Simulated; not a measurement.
## AlN (P6_3mc): Ca_Al, q = 0

One charge state (0) of a substitutional impurity in AlN (P6_3mc), run in a cell of 72 host atoms with 1 Al taken out and 1 Ca put in.

Calculated with an electronic-structure code; plane-wave PAW DFT, r2SCAN and HSE06; relaxation and single points of a defect supercell.

## 1. The structure

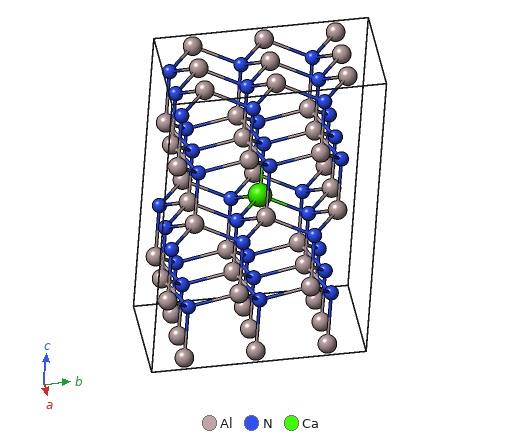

Start, viewed slightly off an axis; aluminium light grey, nitrogen blue, calcium green. Some periodic images of atoms are drawn too.

The cell holds 72 atoms: 35 Al, 36 N and 1 Ca. Cell: a = 9.320 Å, b = 9.320 Å, c = 9.956 Å, α = 90.0°, β = 90.0°, γ = 120.0°. It derives from AlN (space group P6_3mc). Nearest the centre at fractional (0.444, 0.556, 0.500): Ca34 at 0.00 Å, N11 at 1.89 Å, N43 at 1.89 Å, N35 at 1.89 Å, N40 at 1.90 Å, Al9 at 3.07 Å, Al13 at 3.07 Å, Al41 at 3.07 Å.

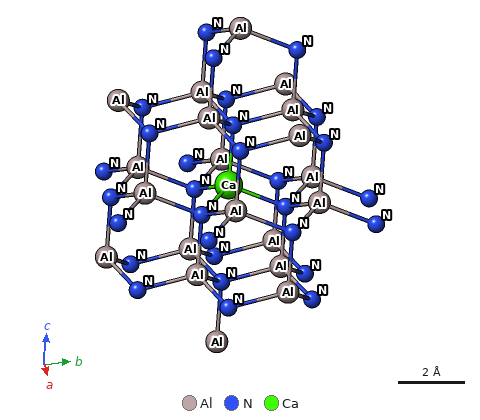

The atoms within 5 Å of the centre.

Coordinates:

```xyz
72
Lattice="9.3196 0.0000 0.0000 -4.6598 8.0710 0.0000 0.0000 0.0000 9.9565" Properties=species:S:1:pos:R:3 pbc="T T T"
Al    1.5533    0.8968    2.4852
Al    0.0000    1.7936    4.9743
N     1.5533    0.8968    4.3848
N     0.0000    1.7936    1.8957
Al    1.5533    0.8968    7.4634
Al    0.0000    1.7936    9.9525
N     1.5533    0.8968    9.3631
N     0.0000    1.7936    6.8739
Al    0.0000    3.5871    2.4852
Al   -1.5533    4.4839    4.9743
N     0.0000    3.5871    4.3848
N    -1.5533    4.4839    1.8957
Al    0.0000    3.5871    7.4634
Al   -1.5533    4.4839    9.9525
N     0.0000    3.5871    9.3631
N    -1.5533    4.4839    6.8739
Al   -1.5533    6.2774    2.4852
Al   -3.1065    7.1742    4.9743
N    -1.5533    6.2774    4.3848
N    -3.1065    7.1742    1.8957
Al   -1.5533    6.2774    7.4634
Al   -3.1065    7.1742    9.9525
N    -1.5533    6.2774    9.3631
N    -3.1065    7.1742    6.8739
Al    4.6598    0.8968    2.4852
Al    3.1065    1.7936    4.9743
N     4.6598    0.8968    4.3848
N     3.1065    1.7936    1.8957
Al    4.6598    0.8968    7.4634
Al    3.1065    1.7936    9.9525
N     4.6598    0.8968    9.3631
N     3.1065    1.7936    6.8739
Al    3.1065    3.5871    2.4852
Ca    1.5533    4.4839    4.9743
N     3.1065    3.5871    4.3848
N     1.5533    4.4839    1.8957
Al    3.1065    3.5871    7.4634
Al    1.5533    4.4839    9.9525
N     3.1065    3.5871    9.3631
N     1.5533    4.4839    6.8739
Al    1.5533    6.2774    2.4852
Al    0.0000    7.1742    4.9743
N     1.5533    6.2774    4.3848
N     0.0000    7.1742    1.8957
Al    1.5533    6.2774    7.4634
Al    0.0000    7.1742    9.9525
N     1.5533    6.2774    9.3631
N     0.0000    7.1742    6.8739
Al    7.7663    0.8968    2.4852
Al    6.2130    1.7936    4.9743
N     7.7663    0.8968    4.3848
N     6.2130    1.7936    1.8957
Al    7.7663    0.8968    7.4634
Al    6.2130    1.7936    9.9525
N     7.7663    0.8968    9.3631
N     6.2130    1.7936    6.8739
Al    6.2130    3.5871    2.4852
Al    4.6598    4.4839    4.9743
N     6.2130    3.5871    4.3848
N     4.6598    4.4839    1.8957
Al    6.2130    3.5871    7.4634
Al    4.6598    4.4839    9.9525
N     6.2130    3.5871    9.3631
N     4.6598    4.4839    6.8739
Al    4.6598    6.2774    2.4852
Al    3.1065    7.1742    4.9743
N     4.6598    6.2774    4.3848
N     3.1065    7.1742    1.8957
Al    4.6598    6.2774    7.4634
Al    3.1065    7.1742    9.9525
N     4.6598    6.2774    9.3631
N     3.1065    7.1742    6.8739
```

Known beforehand: the electronic dielectric constant, (4.49, 4.49, 4.72), and the static one, (8.15, 8.15, 9.65), computed on the host (DFPT, PBEsol, on the r2SCAN cell), and a cell off the functional's own equilibrium shifts the ionic part.

The cell's shortest repeat is 9.3 Å.

The total moment is held at 1 μB.

## 2. Relaxing the atoms, r2SCAN

Random displacements of about 0.05 Å break the site symmetry at the start, so that the relaxation can reach a distorted minimum if there is one. Forces are taken at one point at (¼, ¼, ¼). The electron count is odd, so at least one spin is unpaired; this run locks the moment at 1 μB.

File q0_M1.relax/input.yaml:

```yaml
crystal:
  lattice:
    - [3.10652185, 3.0e-08, 0.0]
    - [-1.55326095, 2.69032682, 0.0]
    - [0.0, 0.0, 4.97823886]
  atoms:
    - { symbol: Al, position: [0.666667, 0.333333, 0.499203] }
    - { symbol: Al, position: [0.333333, 0.666667, 0.999203] }
    - { symbol: "N", position: [0.666667, 0.333333, 0.880797] }
    - { symbol: "N", position: [0.333333, 0.666667, 0.380797] }
  supercell: [3, 3, 2]
  defects: [{ substitution: { at: 33, symbol: Ca } }]
basis:
  ecutwfc: 500
  xc_grid: 2
hamiltonian:
  xc: r2scan
  pseudopotentials: { kind: paw, paw: { folder: soft_1 } }
kpoints:
  mp_grid: { grid: [1, 1, 1], shift: [0.25, 0.25, 0.25] }
magnetization:
  spin_polarized: true
  initial_magnetization: 1
  spin_locking: { lock_magnetization: hard }
scf:
  occupations: { method: fixed }
  max_iter: 100
output:
  forces: true
  charged_corrections:
    epsilon: [4.49, 4.49, 4.72]
    static_epsilon: [8.15, 8.15, 9.65]
    defect_position: [0.444444, 0.555556, 0.499602]
relax:
  f_tol: 0.02
  max_steps: 60
  random_displacement: { amplitude: 0.05, seed: 9861 }
checkpoint:
  write: "../q0_M1.relax.run"
  compress: false
  write_wavefunctions: true
  write_every: 100000
```

Launch:

```console
$ dft run input.yaml --threads 8 --pin off --max-ram 18841MiB --backend cpu --events-out ev --progress --plain --runs-dir out
```

Numbers of over 12 decimals in the logs are rounded to 6 here.

Log:

```text
[... repeated set-up lines and file paths are left out, and long positions are rounded to six places ...]
Warning: This run holds its total moment fixed (magnetization.spin_locking.lock_magnetization: hard) and mixes its density by anderson or broyden (scf.mixing.algorithm, typed or taken by auto). [...]
Engine: dft, aarch64-unknown-linux-gnu
Pseudopotentials: kind: paw
Pseudopotential: Al, paw, valence charge 3, recommended cutoff 500 eV (meta_gga), soft_1/Al.paw
Pseudopotential: N, paw, valence charge 5, recommended cutoff 500 eV (meta_gga), soft_1/N.paw
Pseudopotential: Ca, paw, valence charge 10, recommended cutoff 500 eV (meta_gga), soft_1/Ca.paw
Functional definition: r2SCAN
  parameter k0 = 0.174
  parameter k1 = 0.065
  parameter a1 = 4.9479
  exchange = r2scan_x(k0 = k0, k1 = k1, a1 = a1)
  correlation = r2scan_c
Crystal: 72 atoms, lattice volume = 748.907 Å³
Basis set: ecut = 500 eV, 18913 PW (Γ), exchange–correlation on 144×144×150 points (8 copies of the dense FFT grid, shifted against one another)
Bands: 220, of which v1, the nominal top of the filled ones, is band 148 counted from 1 (147 counted from 0)
Symmetry: 1 space group operations
k-points: 1
Non-local potential: Al, projectors of the file, l = 0: 2, l = 1: 2, l = 2: 1
Non-local potential: N, projectors of the file, l = 0: 2, l = 1: 2, l = 2: 1
Non-local potential: Ca, projectors of the file, l = 0: 3, l = 1: 2, l = 2: 2
PAW form: soft (Blöchl's): semilocal exchange-correlation on the pseudo side does not see the compensation charge
PAW frozen core: Al, regenerated for the run's functional (the file was generated under x = pbe(κ = 0.804, μ = 0.219515), c = pbe(β = 0.066725))
PAW frozen core: N, regenerated for the run's functional (the file was generated under x = pbe(κ = 0.804, μ = 0.219515), c = pbe(β = 0.066725))
PAW frozen core: Ca, regenerated for the run's functional (the file was generated under x = pbe(κ = 0.804, μ = 0.219515), c = pbe(β = 0.066725))
PAW one-centre angular grid: Al, 302 points (default); XC on 160 Gauss nodes
PAW one-centre angular grid: N, 302 points (default); XC on 160 Gauss nodes
PAW one-centre angular grid: Ca, 302 points (default); XC on 160 Gauss nodes
Initial density: superposition of atomic densities (chi_scale 0.1, normalization cell, long waves kept (reshape's long-wave potential 0.31 eV rms))
Starting moments: Σ|m| = 1 μB on 72 of 72 sites
Initial wavefunctions: pseudopotential atomic-orbital guess
Functional: x = r2scan, c = r2scan; τ floored in thin density (d = 2e-4 eV/Å³)
SCF iter   1: F=—  HF=-34741.566321 eV  |F-HF|=—  |Δ(HF+E_count)|=         —  Δρ=6.78e-2 (↑6.78e-2 ↓6.67e-2)  dr2=1.87e2  dr2_τ=4.85e0  dr2_m=4.08e-2  M=1.000 μB ∫|m|=1.010 μB  β_m=1.20  ethr=3.10e-3  ⟨swp⟩=7.5  Hψ=1554  notcnv=0  defer=135
preconditioner: auto → Resta (q_TF=auto, 2.336 Å⁻¹)  ε∞=3.3  [insulator: Δε(μ)=0.066 eV  Ē_g=15.015 eV  n_scr=162 (ndim 8)  ℏωp=23.0 eV  f_vac=0.000  ε∞_Penn≈3.3]
spin=Collinear: Resta preconditioning applied to the charge; magnetization (m = ρ↑ − ρ↓) channel mixes plain (no charge-response kernel on spin).
SCF iter   2: F=—  HF=-34704.160212 eV  |F-HF|=—  |Δ(HF+E_count)|=    3.74e1  Δρ=3.59e-2 (↑3.59e-2 ↓3.57e-2)  dr2=5.66e1  dr2_τ=3.55e-1  dr2_m=2.87e-3  M=1.000 μB ∫|m|=1.149 μB  β_m=1.20  ethr=3.10e-3  ⟨swp⟩=4.0  Hψ=793  notcnv=0  defer=138  κ⁻¹=1.0e0(r=1)
SCF iter   3: F=—  HF=-34696.818289 eV  |F-HF|=—  |Δ(HF+E_count)|=    7.34e0  Δρ=2.03e-2 (↑1.76e-2 ↓2.03e-2)  dr2=6.40e0  dr2_τ=9.72e-2  dr2_m=1.88e-1  M=1.000 μB ∫|m|=1.309 μB  β_m=1.20  ethr=3.10e-3  ⟨swp⟩=4.0  Hψ=780  notcnv=0  defer=136  κ⁻¹=8.7e-2(r=2)
SCF iter   4: F=—  HF=-34697.349231 eV  |F-HF|=—  |Δ(HF+E_count)|=   5.31e-1  Δρ=1.34e-2 (↑1.32e-2 ↓1.34e-2)  dr2=3.06e0  dr2_τ=3.88e-2  dr2_m=4.66e-3  M=1.000 μB ∫|m|=1.189 μB  β_m=1.20  ethr=2.17e-3  ⟨swp⟩=2.0  Hψ=387  notcnv=0  defer=138  κ⁻¹=1.0e-2(r=3)
SCF iter   5: F=—  HF=-34697.577801 eV  |F-HF|=—  |Δ(HF+E_count)|=   2.29e-1  Δρ=7.28e-3 (↑4.97e-3 ↓7.28e-3)  dr2=6.82e-1  dr2_τ=1.83e-2  dr2_m=6.36e-2  M=1.000 μB ∫|m|=1.197 μB  β_m=1.20  ethr=1.04e-3  ⟨swp⟩=3.5  Hψ=610  notcnv=0  defer=140  κ⁻¹=3.8e-3(r=4)
SCF iter   6: F=—  HF=-34697.660812 eV  |F-HF|=—  |Δ(HF+E_count)|=   8.30e-2  Δρ=6.69e-3 (↑3.21e-3 ↓6.69e-3)  dr2=6.70e-1  dr2_τ=8.18e-3  dr2_m=4.76e-2  M=1.000 μB ∫|m|=1.192 μB  β_m=1.20  ethr=2.31e-4  ⟨swp⟩=2.0  Hψ=678  notcnv=0  defer=141  κ⁻¹=7.8e-4(r=5)
SCF iter   7: F=—  HF=-34697.628756 eV  |F-HF|=—  |Δ(HF+E_count)|=   3.21e-2  Δρ=3.10e-3 (↑2.78e-3 ↓3.10e-3)  dr2=1.92e-1  dr2_τ=2.27e-3  dr2_m=2.45e-3  M=1.000 μB ∫|m|=1.168 μB  β_m=1.20  ethr=2.27e-4  ⟨swp⟩=2.0  Hψ=641  notcnv=0  defer=140  κ⁻¹=7.7e-4(r=6)
SCF iter   8: F=—  HF=-34697.657936 eV  |F-HF|=—  |Δ(HF+E_count)|=   2.92e-2  Δρ=4.32e-3 (↑1.06e-3 ↓4.32e-3)  dr2=2.09e-1  dr2_τ=4.60e-3  dr2_m=3.34e-2  M=1.000 μB ∫|m|=1.166 μB  β_m=1.20  ethr=6.50e-5  ⟨swp⟩=3.5  Hψ=569  notcnv=0  defer=141  κ⁻¹=1.2e-4(r=7)
SCF iter   9: F=—  HF=-34697.653895 eV  |F-HF|=—  |Δ(HF+E_count)|=   4.04e-3  Δρ=1.11e-3 (↑5.47e-4 ↓1.11e-3)  dr2=1.60e-2  dr2_τ=3.39e-4  dr2_m=1.89e-3  M=1.000 μB ∫|m|=1.151 μB  β_m=1.20  ethr=6.50e-5  ⟨swp⟩=3.0  Hψ=605  notcnv=0  defer=141  κ⁻¹=5.6e-5(r=8)
SCF iter  10: F=—  HF=-34697.654899 eV  |F-HF|=—  |Δ(HF+E_count)|=   1.00e-3  Δρ=4.82e-4 (↑3.49e-4 ↓4.82e-4)  dr2=3.29e-3  dr2_τ=5.57e-5  dr2_m=1.84e-4  M=1.000 μB ∫|m|=1.151 μB  β_m=1.20  ethr=5.43e-6  ⟨swp⟩=3.0  Hψ=605  notcnv=0  defer=141  κ⁻¹=1.7e-5(r=8)
SCF iter  11: F=—  HF=-34697.654580 eV  |F-HF|=—  |Δ(HF+E_count)|=   3.19e-4  Δρ=2.88e-4 (↑2.09e-4 ↓2.88e-4)  dr2=9.42e-4  dr2_τ=2.80e-5  dr2_m=1.16e-4  M=1.000 μB ∫|m|=1.152 μB  β_m=1.20  ethr=1.12e-6  ⟨swp⟩=2.0  Hψ=701  notcnv=0  defer=141  κ⁻¹=1.5e-4(r=8)
SCF iter  12: F=—  HF=-34697.654815 eV  |F-HF|=—  |Δ(HF+E_count)|=   2.34e-4  Δρ=2.60e-4 (↑1.24e-4 ↓2.60e-4)  dr2=8.77e-4  dr2_τ=1.46e-5  dr2_m=8.94e-5  M=1.000 μB ∫|m|=1.152 μB  β_m=1.20  ethr=3.19e-7  ⟨swp⟩=2.0  Hψ=562  notcnv=0  defer=141  κ⁻¹=3.7e-5(r=8)
SCF iter  13: F=—  HF=-34697.654807 eV  |F-HF|=—  |Δ(HF+E_count)|=   7.37e-6  Δρ=1.43e-4 (↑1.04e-4 ↓1.43e-4)  dr2=3.12e-4  dr2_τ=5.00e-6  dr2_m=1.76e-5  M=1.000 μB ∫|m|=1.152 μB  β_m=1.20  ethr=2.97e-7  ⟨swp⟩=1.5  Hψ=416  notcnv=0  defer=141  κ⁻¹=9.2e-5(r=8)
SCF iter  14: F=—  HF=-34697.654870 eV  |F-HF|=—  |Δ(HF+E_count)|=   6.30e-5  Δρ=1.51e-4 (↑4.12e-5 ↓1.51e-4)  dr2=2.81e-4  dr2_τ=5.42e-6  dr2_m=3.92e-5  M=1.000 μB ∫|m|=1.151 μB  β_m=1.20  ethr=1.06e-7  ⟨swp⟩=2.0  Hψ=599  notcnv=0  defer=141  κ⁻¹=1.1e-5(r=8)
[...]
SCF iter   2: F=—  HF=-34702.976242 eV  |F-HF|=—  |Δ(HF+E_count)|=   3.65e-5  Δρ=1.10e-4 (↑7.76e-5 ↓1.10e-4)  dr2=3.67e-4  dr2_τ=1.89e-6  dr2_m=4.77e-6  M=1.000 μB ∫|m|=1.147 μB  β_m=1.20  ethr=2.93e-7  ⟨swp⟩=2.0  Hψ=679  notcnv=0  defer=128  κ⁻¹=1.0e0(r=1)
SCF iter   3: F=—  HF=-34702.976216 eV  |F-HF|=—  |Δ(HF+E_count)|=   2.65e-5  Δρ=6.52e-5 (↑5.41e-5 ↓6.52e-5)  dr2=5.52e-5  dr2_τ=2.81e-6  dr2_m=9.67e-6  M=1.000 μB ∫|m|=1.147 μB  β_m=1.20  ethr=1.24e-7  ⟨swp⟩=2.0  Hψ=605  notcnv=0  defer=128  κ⁻¹=2.2e-1(r=2)
SCF iter   4: F=—  HF=-34702.975688 eV  |F-HF|=—  |Δ(HF+E_count)|=   5.28e-4  Δρ=3.55e-5 (↑2.78e-5 ↓3.55e-5)  dr2=2.29e-5  dr2_τ=3.33e-7  dr2_m=1.22e-6  M=1.000 μB ∫|m|=1.147 μB  β_m=1.20  ethr=1.87e-8  ⟨swp⟩=2.0  Hψ=605  notcnv=0  defer=128  κ⁻¹=2.6e-2(r=3)
SCF iter   5: F=—  HF=-34702.975688 eV  |F-HF|=—  |Δ(HF+E_count)|=   6.49e-7  Δρ=2.14e-5 (↑1.88e-5 ↓2.14e-5)  dr2=1.11e-5  dr2_τ=7.49e-8  dr2_m=1.20e-7  M=1.000 μB ∫|m|=1.147 μB  β_m=1.20  ethr=7.76e-9  ⟨swp⟩=2.0  Hψ=551  notcnv=0  defer=128  κ⁻¹=3.5e-3(r=4)
SCF iter   6: F=—  HF=-34702.975688 eV  |F-HF|=—  |Δ(HF+E_count)|=   3.16e-7  Δρ=1.57e-5 (↑7.61e-6 ↓1.57e-5)  dr2=3.40e-6  dr2_τ=7.07e-8  dr2_m=3.99e-7  M=1.000 μB ∫|m|=1.147 μB  β_m=1.20  ethr=3.76e-9  ⟨swp⟩=2.0  Hψ=570  notcnv=0  defer=128  κ⁻¹=5.4e-4(r=5)
SCF iter   7: F=—  HF=-34702.975688 eV  |F-HF|=—  |Δ(HF+E_count)|=   1.16e-7  Δρ=1.09e-5 (↑5.05e-6 ↓1.09e-5)  dr2=1.79e-6  dr2_τ=3.11e-8  dr2_m=1.83e-7  M=1.000 μB ∫|m|=1.147 μB  β_m=1.20  ethr=1.15e-9  ⟨swp⟩=2.0  Hψ=532  notcnv=0  defer=128  κ⁻¹=4.1e-4(r=6)
SCF iter   8: F=—  HF=-34702.975688 eV  |F-HF|=—  |Δ(HF+E_count)|=   3.09e-8  Δρ=2.79e-6 (↑2.12e-6 ↓2.79e-6)  dr2=1.39e-7  dr2_τ=1.92e-9  dr2_m=7.51e-9  M=1.000 μB ∫|m|=1.147 μB  β_m=1.20  ethr=6.08e-10  ⟨swp⟩=2.0  Hψ=605  notcnv=0  defer=128  κ⁻¹=6.5e-5(r=7)
SCF iter   9: F=—  HF=-34702.975688 eV  |F-HF|=—  |Δ(HF+E_count)|=   1.94e-8  Δρ=1.70e-6 (↑1.31e-6 ↓1.70e-6)  dr2=5.09e-8  dr2_τ=5.77e-10  dr2_m=1.97e-9  M=1.000 μB ∫|m|=1.147 μB  β_m=1.20  ethr=3.39e-11  ⟨swp⟩=3.0  Hψ=1036  notcnv=0  κ⁻¹=3.0e-5(r=8)
SCF iter  10: F=-34702.975688 eV  HF=-34702.975688 eV  |F-HF|=8.66e-10  |Δ(HF+E_count)|=   9.76e-9  Δρ=5.50e-7 (↑4.63e-7 ↓5.50e-7)  dr2=5.09e-9  dr2_τ=8.12e-11  dr2_m=1.80e-10  M=1.000 μB ∫|m|=1.147 μB  ethr=1.73e-11  ⟨swp⟩=3.0  Hψ=933  notcnv=0
SCF 12 converged in 10 iterations: F = -34702.975688 eV  dr2 = 5.09e-9
relax step  12: F+E_penalty+E_count = -34702.97568835 eV  Δ(F+E_penalty+E_count) = -2.263e-4 eV  max|allowed force component| = 8.139e-3 eV/Å  Δτ_max = 0.0022 Å  (10 SCF iters, accepted)
NSCF: frozen V_eff on 1 k-points
the band table was solved once a step of the walk had ended and its energy, with any forces and stress, was formed, with the checks that follow a solve (2332 applications of the Hamiltonian). They found nothing against the state; [...]
iter 1 solved again at ethr=1.74e-12 eV; its pass at ethr=3.10e-3 eV (dr2=5.13e-9 eV) is discarded
SCF iter   1: F=—  HF=-34702.975688 eV  |F-HF|=—  |Δ(HF+E_count)|=         —  Δρ=5.50e-7 (↑4.62e-7 ↓5.50e-7)  dr2=5.07e-9  dr2_τ=8.11e-11  dr2_m=1.81e-10  M=1.000 μB ∫|m|=1.147 μB  β_m=1.20  ethr=1.74e-12  ⟨swp⟩=2.5  Hψ=1515  notcnv=0
SCF iter   2: F=-34702.975688 eV  HF=-34702.975688 eV  |F-HF|=8.37e-10  |Δ(HF+E_count)|=  7.86e-10  Δρ=3.66e-7 (↑3.41e-7 ↓3.66e-7)  dr2=2.62e-9  dr2_τ=2.55e-11  dr2_m=1.65e-11  M=1.000 μB ∫|m|=1.147 μB  ethr=1.72e-12  ⟨swp⟩=2.0  Hψ=742  notcnv=0
SCF 13 converged in 2 iterations: F = -34702.975688 eV  dr2 = 2.62e-9
NSCF: frozen V_eff on 1 k-points
the band table was solved once a step of the walk had ended and its energy, with any forces and stress, was formed, with the checks that follow a solve (1551 applications of the Hamiltonian). They found nothing against the state; [...]
SCF converged after 2 iterations
Stability not checked: this state was not tested for a lower state beside it, because the mixer in use, unlike msr1, does not test its closes by its own steps (another_mixer; see scf.mixing.algorithm and scf.lower_state_search)
Magnetization: 1.0000 μB (148.0000 up, 147.0000 down)
Absolute magnetization: 1.1511 μB (∫|ρ↑−ρ↓|, with the PAW one-centre terms)
Spin contamination: 0.0058 ħ² per cell (⟨S²⟩ above its minimum at these occupations)
Per-site moments (μB) at R_I (Å): [(-5.7480610429128034e-5, 0.773762), (-0.000125276, 0.756706), (0.00414979, 0.775322), [... 69 left out ...]
Free energy (F): -34702.975688 eV
Harris-Foulkes:  -34702.975688 eV  (|F-HF|=8.37e-10)
Internal energy: -34702.975688 eV  (E = F + TS)
E sigma→0 (E₀):  -34702.975688 eV
Fermi energy:    7.363583 (↑ 7.218947, ↓ 7.363583) eV
--- Per-component energies (eV) ---
  E_band       = 317.412866
  E_kinetic    = 5927.175009
  E_local      = -8311.942978  (includes V_loc(G=0)·N_el)
  E_nonlocal   = 1656.313222
  E_hartree    = 3082.026890
  E_xc         = -3563.601071
  E_vxc        = -4399.007083  (∫ρ·V_xc dr)
  E_paw        = -22178.120160  (= ΣΔE_a)
  E_vpaw       = -955.151015  (= ΣTr[D̂ρ^β])
  E_aug_tail   = 0.000318  (compensation charges beyond the density's cutoff)
  E_vtau       = 235.971651  (kinetic-family band-sum trace: ∫τ·v_τ [+ j·A + Jᵃ·Aᵃ] dr)
  E_ewald      = -11311.438137
  E_core_change = -3.388782  (= ΣΔE_core)
  E_smearing   = -0.000000  (= −TS)
  E_closure    = 0.000000  (closes the sum)
  Σ components = -34702.975688   (vs F -34702.975688, Δ=0.00e0)
--- Forces (eV/Å), atoms counted from 1 ---
  atom   1  Al    -0.00005398    -0.00267928    -0.00211009
  atom   2  Al    -0.00397357    -0.00477836     0.00024072
  [... 6 atoms left out ...]
  atom   9  Al    -0.00180000    -0.00053858    -0.00176961
  [... 1 atom left out ...]
  atom  11  N      0.00095021     0.00239787     0.00037626
  [... 1 atom left out ...]
  atom  13  Al    -0.00004051     0.00153119     0.00126695
  [... 20 atoms left out ...]
  atom  34  Ca    -0.00001897     0.00645010     0.00103360
  atom  35  N     -0.00290421    -0.00198494    -0.00115301
  [... 1 atom left out ...]
  atom  37  Al    -0.00060101     0.00026426     0.00294756
  [... 2 atoms left out ...]
  atom  40  N      0.00073165     0.00029361     0.00101596
  atom  41  Al     0.00063390     0.00121461     0.00400267
  [... 1 atom left out ...]
  atom  43  N     -0.00285096     0.00237921     0.00111198
  [... 1 atom left out ...]
  atom  45  Al     0.00066156     0.00040675    -0.00361539
  [... 27 atoms left out ...]
  max |Σ_I F_I| component: 6.03e-3 eV/Å
--- Band table (eV) ---
  k-point 0 ↑: bands = ["-31.6939", "-12.4025", "-12.2461", "-12.1273", [... 212 left out ...] "17.9612", "17.9889", "18.0572", "18.1931"]
  k-point 0 ↓: bands = ["-31.6394", "-12.2618", "-12.1890", "-12.0975", [... 212 left out ...] "17.9743", "17.9990", "18.0870", "18.2114"]
--- Relaxed structure (12 steps of the walk, 10 accepted, 0 SCFs on fresh bases) ---
  F+E_penalty+E_count = -34702.97568835 eV   max|allowed force component| = 8.139e-3 eV/Å
  atoms:
    - { symbol: Al, position: [0.221909, 0.111775, 0.249487] }
    - { symbol: Al, position: [0.106202, 0.221169, 0.500502] }
    [... 6 atoms left out ...]
    - { symbol: Al, position: [0.215783, 0.442075, 0.246158] }
    [... 1 atom left out ...]
    - { symbol: N, position: [0.189931, 0.430358, 0.431151] }
    [... 1 atom left out ...]
    - { symbol: Al, position: [0.222292, 0.445446, 0.755130] }
    [... 20 atoms left out ...]
    - { symbol: Ca, position: [0.448991, 0.551041, 0.489994] }
    - { symbol: N, position: [0.578847, 0.421854, 0.427557] }
    [... 1 atom left out ...]
    - { symbol: Al, position: [0.555602, 0.445023, 0.757114] }
    [... 2 atoms left out ...]
    - { symbol: N, position: [0.444942, 0.555650, 0.714037] }
    - { symbol: Al, position: [0.558416, 0.784695, 0.246289] }
    [... 1 atom left out ...]
    - { symbol: N, position: [0.570040, 0.810150, 0.431280] }
    [... 1 atom left out ...]
    - { symbol: Al, position: [0.555159, 0.778297, 0.755108] }
    [... 27 atoms left out ...]
```

Run time: 4.4 min. Hardware: 8 threads of Arm Neoverse V1, shared host; peak memory 2.8 GiB.

(Part 1 of 3 ends here.)

[Logs are printed without paths, hosts, clocks, repeated set-up lines and the standing remarks that a program may print on its own settings, such as how far it seeks lower states.]

[Hosts, paths, dates, database ids (printed as entryN), source tags and the programs' standing remarks are cut or masked in the printed files.]

[A defect's name tells the site on which it was built; relaxed atoms can leave that site.]

[For some hosts the program warned that the k-mesh of the response run may be too coarse for force constants and the static dielectric constant; such warnings are not shown here.]
